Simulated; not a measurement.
**CaAlO4: from a guess to a relaxed structure**

Where does this trial cell of CaAlO4 go when cell and atoms are let free?

Method: DFT PBE, scalar-relativistic, plane waves, PAW.

**1. The starting structure**

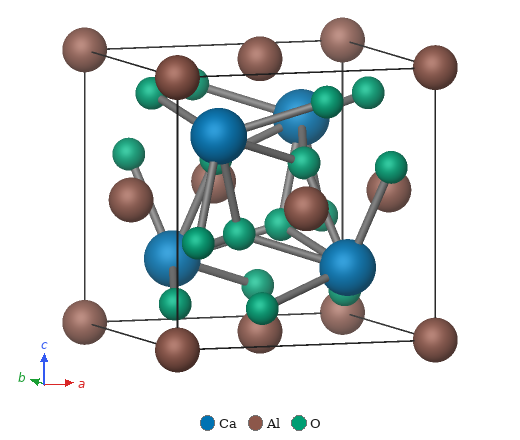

Start, viewed slightly off an axis; calcium blue, aluminium brown, oxygen teal. Atoms on the faces are drawn again on the opposite ones. The cell drawn here is the conventional one.

Structure file:

```xyz
6
Lattice="0.0000 3.2713 3.2713 3.2713 0.0000 3.2713 3.2713 3.2713 0.0000" Properties=species:S:1:pos:R:3 pbc="T T T"
Ca    1.6356    1.6356    1.6356
Al    0.0000    0.0000    0.0000
O     4.0938    2.4487    2.4487
O     2.4487    4.0938    2.4487
O     4.0938    4.0938    4.0938
O     2.4487    2.4487    4.0938
```

Recipe of the guess: species swapped into a database cell of CaInCu4 (F-43m, No. 216), with Al on the In sites and O on the Cu sites. Its size is a rough estimate.

**2. A first look at the guess**

Input file input.yaml:

```yaml
crystal:
  lattice:
    - [0.0, 3.2712573, 3.2712573]
    - [3.2712573, 0.0, 3.2712573]
    - [3.2712573, 3.2712573, 0.0]
  atoms:
    - { symbol: Ca, position: [0.25, 0.25, 0.25] }
    - { symbol: Al, position: [0.0, 0.0, 0.0] }
    - { symbol: O, position: [0.12282759, 0.62572414, 0.62572414] }
    - { symbol: O, position: [0.62572414, 0.12282759, 0.62572414] }
    - { symbol: O, position: [0.62572414, 0.62572414, 0.62572414] }
    - { symbol: O, position: [0.62572414, 0.62572414, 0.12282759] }
basis:
  ecutwfc: 420
kpoints:
  mp_grid: { grid: [4, 4, 4] }
hamiltonian:
  xc: pbe
scf:
  occupations: { method: gaussian, width: 0.1 }
  lower_state_search: "off"
output:
  forces: true
  stress: true
  eigenvalues: true
```

On the command line:

```bash
$ dft run input.yaml --threads 1 --pin off --max-ram 2560MiB --backend cpu --events-out ev --progress --plain --runs-dir out
```

Log:

```text
Warning: RAYON_NUM_THREADS=1 ignored (pool sized by the plan → 1); use --threads N
Engine: dft, x86_64-unknown-linux-gnu
Pseudopotentials: kind: paw
Pseudopotential: Ca, paw, valence charge 10, recommended cutoff 420 eV (normal), Ca.paw
Pseudopotential: Al, paw, valence charge 3, recommended cutoff 420 eV (normal), Al.paw
Pseudopotential: O, paw, valence charge 6, recommended cutoff 420 eV (normal), O.paw
Functional definition: PBE
  parameter kappa = 0.804
  parameter beta = 0.06672455060314922
  exchange = pbe_x(kappa = kappa, mu = beta*pi^2/3)
  correlation = pbe_c(beta = beta)
Crystal: 6 atoms, lattice volume = 70.012 Å³
Basis set: ecut = 420 eV, 1363 PW (Γ), exchange–correlation on 64×64×64 points (8 copies of the dense FFT grid, shifted against one another)
Bands: 25, of which v1, the nominal top of the filled ones, is band 19 counted from 1 (18 counted from 0)
Symmetry: 24 space group operations
Space group: F-43m (ITA 216), of the structure as read, at distance tolerance 4.1e-5 Å
k-points: 8 of 64 (time reversal used)
Non-local potential: Ca, projectors of the file, l = 0: 3, l = 1: 2, l = 2: 2
Non-local potential: Al, projectors of the file, l = 0: 2, l = 1: 2, l = 2: 1
Non-local potential: O, projectors of the file, l = 0: 2, l = 1: 2, l = 2: 1
PAW form: soft (Blöchl's): semilocal exchange-correlation on the pseudo side does not see the compensation charge
PAW one-centre angular grid: Ca, 110 points (default); XC on 64 Gauss nodes
PAW one-centre angular grid: Al, 110 points (default); XC on 64 Gauss nodes
PAW one-centre angular grid: O, 110 points (default); XC on 64 Gauss nodes
Initial density: superposition of atomic densities (neutral atoms: chi_scale 0, normalization atom), corrected by the library's trained network
Initial wavefunctions: pseudopotential atomic-orbital guess
Functional: x = pbe(κ = 0.804, μ = 0.2195149727645171), c = pbe(β = 0.06672455060314922)
SCF iter   1: F=—  HF=-4613.199285 eV  |F-HF|=—  |Δ(HF+E_count)|=         —  Δρ=1.81e-2  dr2=9.49e-2  ethr=1.77e-3  ⟨swp⟩=6.5  Hψ=991  notcnv=0
preconditioner: auto → Kerker (q_TF=auto, 2.453 Å⁻¹)  [metal: Δε(μ)=0.024 eV  Ē_g=11.820 eV  σ=0.100 eV  W_gap=0.14  n_scr=14 (ndim 8)  ℏωp=26.3 eV  f_vac=0.000  D(μ)=7.13/eV (n_scr^D=88)]
SCF iter   2: F=—  HF=-4613.184228 eV  |F-HF|=—  |Δ(HF+E_count)|=   1.51e-2  Δρ=7.03e-3  dr2=3.02e-2  ethr=2.56e-4  ⟨swp⟩=1.0  Hψ=264  notcnv=0
SCF iter   3: F=—  HF=-4613.179481 eV  |F-HF|=—  |Δ(HF+E_count)|=   4.75e-3  Δρ=2.04e-3  dr2=1.12e-3  ethr=8.15e-5  ⟨swp⟩=1.0  Hψ=192  notcnv=0
SCF iter   4: F=—  HF=-4613.179342 eV  |F-HF|=—  |Δ(HF+E_count)|=   1.39e-4  Δρ=6.47e-4  dr2=6.52e-4  ethr=3.02e-6  ⟨swp⟩=2.8  Hψ=313  notcnv=0
SCF iter   5: F=—  HF=-4613.179252 eV  |F-HF|=—  |Δ(HF+E_count)|=   9.02e-5  Δρ=2.36e-4  dr2=3.74e-5  ethr=1.76e-6  ⟨swp⟩=1.0  Hψ=192  notcnv=0
SCF iter   6: F=—  HF=-4613.179270 eV  |F-HF|=—  |Δ(HF+E_count)|=   1.77e-5  Δρ=5.29e-5  dr2=2.17e-6  ethr=1.01e-7  ⟨swp⟩=2.4  Hψ=268  notcnv=0
SCF iter   7: F=—  HF=-4613.179270 eV  |F-HF|=—  |Δ(HF+E_count)|=   1.47e-7  Δρ=1.94e-5  dr2=2.88e-7  ethr=5.86e-9  ⟨swp⟩=1.0  Hψ=192  notcnv=0
SCF iter   8: F=-4613.179269 eV  HF=-4613.179269 eV  |F-HF|=1.25e-8  |Δ(HF+E_count)|=   4.20e-8  Δρ=3.87e-6  dr2=1.53e-8  ethr=2.70e-10  ⟨swp⟩=6.9  Hψ=699  notcnv=0
SCF 1 converged in 8 iterations: F = -4613.179269 eV  dr2 = 1.53e-8
SCF converged after 8 iterations
Free energy (F): -4613.179269 eV
Harris-Foulkes:  -4613.179269 eV  (|F-HF|=1.25e-8)
Internal energy: -4613.139953 eV  (E = F + TS)
E sigma→0 (E₀):  -4613.159611 eV
Entropy (-TS):   -0.039317 eV (-6.553 meV/atom)
Fermi energy:    7.283640 eV
--- Per-component energies (eV) ---
  E_band       = -133.780758
  E_kinetic    = 976.764196
  E_local      = -1916.013533  (includes V_loc(G=0)·N_el)
  E_nonlocal   = 267.869606
  E_hartree    = 654.252888
  E_xc         = -466.016341
  E_vxc        = -568.536330  (∫ρ·V_xc dr)
  E_paw        = -1950.488053  (= ΣΔE_a)
  E_vpaw       = -202.376462  (= ΣTr[D̂ρ^β])
  E_aug_tail   = 0.008993  (compensation charges beyond the density's cutoff)
  E_ewald      = -2179.517709
  E_smearing   = -0.039317  (= −TS)
  E_closure    = -0.000000  (closes the sum)
  Σ components = -4613.179269   (vs F -4613.179269, Δ=0.00e0)
--- Forces (eV/Å), atoms counted from 1 ---
  atom   1  Ca     0.00000000    -0.00000000     0.00000000
  atom   2  Al     0.00000000    -0.00000000    -0.00000000
  atom   3  O      0.26770123    -0.26770123    -0.26770123
  atom   4  O     -0.26770123     0.26770123    -0.26770123
  atom   5  O      0.26770123     0.26770123     0.26770123
  atom   6  O     -0.26770123    -0.26770123     0.26770123
  max |Σ_I F_I| component: 5.55e-17 eV/Å
--- Stress (GPa, compression-positive) ---
       -3.783447       0.000000       0.000000
        0.000000      -3.783447      -0.000000
        0.000000      -0.000000      -3.783447
  P = ⅓ Tr σ = -3.7834 GPa (-37.834 kbar)
--- Band table (eV; the first three rows and the last of 8) ---
  k-point 0: bands = ["-32.8116", "-13.8598", "-13.8598", "-13.8598", "-11.8564", "-8.9342", "-8.9342", "-8.9342", "1.1984", "2.4785", "2.4785", "2.4785", "3.5116", "3.5116", "4.5967", "7.2497", "7.2497", "7.2497", "7.9863", "7.9863", "7.9863", "10.2417", "10.2417", "10.2417", "13.5425"]
  k-point 1: bands = ["-32.8103", "-13.9561", "-13.8636", "-13.8636", "-11.5035", "-9.3465", "-8.9577", "-8.9577", "1.5726", "2.2025", "2.7308", "2.7308", "3.7928", "3.7928", "5.5979", "6.5205", "6.5205", "7.2615", "7.3789", "7.9427", "7.9427", "9.7883", "10.5733", "10.5733", "13.3223"]
  k-point 2: bands = ["-32.8090", "-14.0371", "-13.8674", "-13.8674", "-10.9993", "-9.9154", "-8.9811", "-8.9811", "1.4054", "2.9645", "2.9645", "3.0442", "4.5970", "4.5970", "5.2671", "5.2671", "5.4927", "6.9062", "7.2737", "7.9292", "7.9292", "10.6453", "11.0275", "11.0275", "13.0101"]
  k-point 7: bands = ["-32.8081", "-13.9732", "-13.9177", "-13.9105", "-10.5693", "-10.3710", "-9.0406", "-8.9742", "1.6425", "2.9280", "3.0824", "3.3788", "4.6466", "4.9021", "4.9248", "4.9696", "6.3078", "6.4319", "7.2688", "7.4405", "7.8256", "10.1323", "11.2525", "12.1069", "12.5014"]
```

Wall time 1.2 s (1 thread of Intel Xeon 6975P-C (Granite Rapids), shared host); peak memory 0.34 GiB.

The probe gives pressure -3.8 GPa, largest force 0.46 eV/Å, gap on this mesh none (metal). The coarse relaxation is skipped.

**3. Spin check on a coarse mesh**

Input file input.yaml:

```yaml
crystal:
  lattice:
    - [0.0, 3.2712573, 3.2712573]
    - [3.2712573, 0.0, 3.2712573]
    - [3.2712573, 3.2712573, 0.0]
  atoms:
    - { symbol: Ca, position: [0.25, 0.25, 0.25] }
    - { symbol: Al, position: [0.0, 0.0, 0.0] }
    - { symbol: O, position: [0.12282759, 0.62572414, 0.62572414], spin: 1.0 }
    - { symbol: O, position: [0.62572414, 0.12282759, 0.62572414], spin: 1.0 }
    - { symbol: O, position: [0.62572414, 0.62572414, 0.62572414], spin: 1.0 }
    - { symbol: O, position: [0.62572414, 0.62572414, 0.12282759], spin: 1.0 }
basis:
  ecutwfc: 420
kpoints:
  mp_grid: { grid: [4, 4, 4] }
hamiltonian:
  xc: pbe
scf:
  occupations: { method: gaussian, width: 0.1 }
  lower_state_search: "off"
output:
  forces: true
  stress: true
  eigenvalues: true
  populations: true
magnetization:
  spin_polarized: true
```

On the command line:

```bash
$ dft run input.yaml --threads 1 --pin off --max-ram 2560MiB --backend cpu --events-out ev --progress --plain --runs-dir out
```

Log:

```text
[... 49 lines left out ...]
SCF 1 converged in 15 iterations: F = -4613.224061 eV  dr2 = 1.03e-10
SCF converged after 15 iterations
Magnetization: 1.3364 μB (19.1682 up, 17.8318 down)
Absolute magnetization: 1.3527 μB (∫|ρ↑−ρ↓|, with the PAW one-centre terms)
Spin contamination: 0.0216 ħ² per cell (⟨S²⟩ above its minimum at these occupations)
Per-site moments (μB) at R_I (Å): [(0.005498189025191798, 1.1194523005319248), (0.07822652543264844, 1.1182738227000413), (0.3001520771416739, 0.9486378151575866), (0.30015207714167375, 0.9486378151575866), (0.30015207714167425, 0.9486378151575866), (0.3001520771416741, 0.9486378151575866)]
Free energy (F): -4613.224061 eV
Harris-Foulkes:  -4613.224061 eV  (|F-HF|=1.16e-10)
Internal energy: -4613.208680 eV  (E = F + TS)
E sigma→0 (E₀):  -4613.216371 eV
Entropy (-TS):   -0.015382 eV (-2.564 meV/atom)
Fermi energy:    7.290635 eV
--- Per-component energies (eV) ---
  E_band       = -132.622675
  E_kinetic    = 977.155050
  E_local      = -1917.491491  (includes V_loc(G=0)·N_el)
  E_nonlocal   = 267.819298
  E_hartree    = 655.598752
  E_xc         = -466.077624
  E_vxc        = -568.637518  (∫ρ·V_xc dr)
  E_paw        = -1950.703968  (= ΣΔE_a)
  E_vpaw       = -202.674425  (= ΣTr[D̂ρ^β])
  E_aug_tail   = 0.009012  (compensation charges beyond the density's cutoff)
  E_ewald      = -2179.517709
  E_smearing   = -0.015382  (= −TS)
  E_closure    = -0.000000  (closes the sum)
  Σ components = -4613.224061   (vs F -4613.224061, Δ=0.00e0)
--- Forces (eV/Å), atoms counted from 1 ---
  atom   1  Ca     0.00000000    -0.00000000     0.00000000
  atom   2  Al     0.00000000    -0.00000000     0.00000000
  atom   3  O      0.08536844    -0.08536844    -0.08536844
  atom   4  O     -0.08536844     0.08536844    -0.08536844
  atom   5  O      0.08536844     0.08536844     0.08536844
  atom   6  O     -0.08536844    -0.08536844     0.08536844
  max |Σ_I F_I| component: 8.33e-17 eV/Å
--- Stress (GPa, compression-positive) ---
       -3.726824      -0.000000      -0.000000
       -0.000000      -3.726824      -0.000000
        0.000000      -0.000000      -3.726824
  P = ⅓ Tr σ = -3.7268 GPa (-37.268 kbar)
--- Band table (eV; the first three rows and the last of 16) ---
  k-point 0 ↑: bands = ["-32.8588", "-13.9056", "-13.9056", "-13.9056", "-12.0148", "-9.1215", "-9.1215", "-9.1215", "0.9777", "2.3720", "2.3720", "2.3720", "3.4213", "3.4213", "4.4327", "7.1247", "7.1247", "7.1247", "7.6635", "7.6635", "7.6635", "10.1211", "10.1211", "10.1211", "13.4888", "13.4888", "14.9944"]
  k-point 1 ↑: bands = ["-32.8575", "-14.0056", "-13.9094", "-13.9094", "-11.6611", "-9.5279", "-9.1443", "-9.1443", "1.3918", "2.0406", "2.6254", "2.6254", "3.6957", "3.6957", "5.3956", "6.3939", "6.3939", "7.1165", "7.1362", "7.6315", "7.6315", "9.6747", "10.4564", "10.4564", "13.2679", "13.2679", "14.6911"]
  k-point 2 ↑: bands = ["-32.8562", "-14.0887", "-13.9131", "-13.9131", "-11.1590", "-10.0901", "-9.1670", "-9.1670", "1.2704", "2.8279", "2.8610", "2.8610", "4.4943", "4.4943", "5.1406", "5.1406", "5.2011", "6.7565", "7.1483", "7.6253", "7.6253", "10.5068", "10.9105", "10.9105", "12.9605", "12.9605", "13.1320"]
  k-point 7 ↓: bands = ["-32.8510", "-14.0030", "-13.9556", "-13.9467", "-10.2438", "-10.0480", "-8.6939", "-8.6292", "1.7403", "3.0886", "3.3723", "3.7363", "4.8741", "5.1383", "5.2820", "5.2839", "6.5546", "6.6927", "7.6256", "7.9892", "8.1697", "10.1610", "11.3011", "12.2112", "12.4954", "13.2939", "13.7030"]
--- Löwdin populations: 6 sites ---
  site symbol       q [e]    m [muB]
     0     Ca      8.2412    -0.0042
     1     Al      2.5270     0.1142
     2      O      6.4682     0.3076
     3      O      6.4682     0.3076
     4      O      6.4682     0.3076
     5      O      6.4682     0.3076
  spilling = 0.009706 (of n_electrons = 37.000000)
```

Run time: 3.4 s. Hardware: 1 thread of Intel Xeon 6975P-C (Granite Rapids), shared host; peak memory 0.36 GiB.

Site by site:

| atom | moment in the atom's sphere (μB) | Löwdin electrons |
| --- | --- | --- |
| Ca1 | 0.01 | 8.24 |
| Al2 | 0.08 | 2.53 |
| O3 | 0.30 | 6.47 |
| O4 | 0.30 | 6.47 |
| O5 | 0.30 | 6.47 |
| O6 | 0.30 | 6.47 |

The Löwdin counts miss 0.36 of the 37 electrons, which the atomic orbitals do not span, so they are no charges.

The same cell is solved with trial moments on O. The largest site moment that stays is 0.30 μB and the cell's total 1.34 μB. The workflow keeps spin only above 0.25 μB on a site, so spin is kept from here on.

(Part 1 of 2 ends here.)
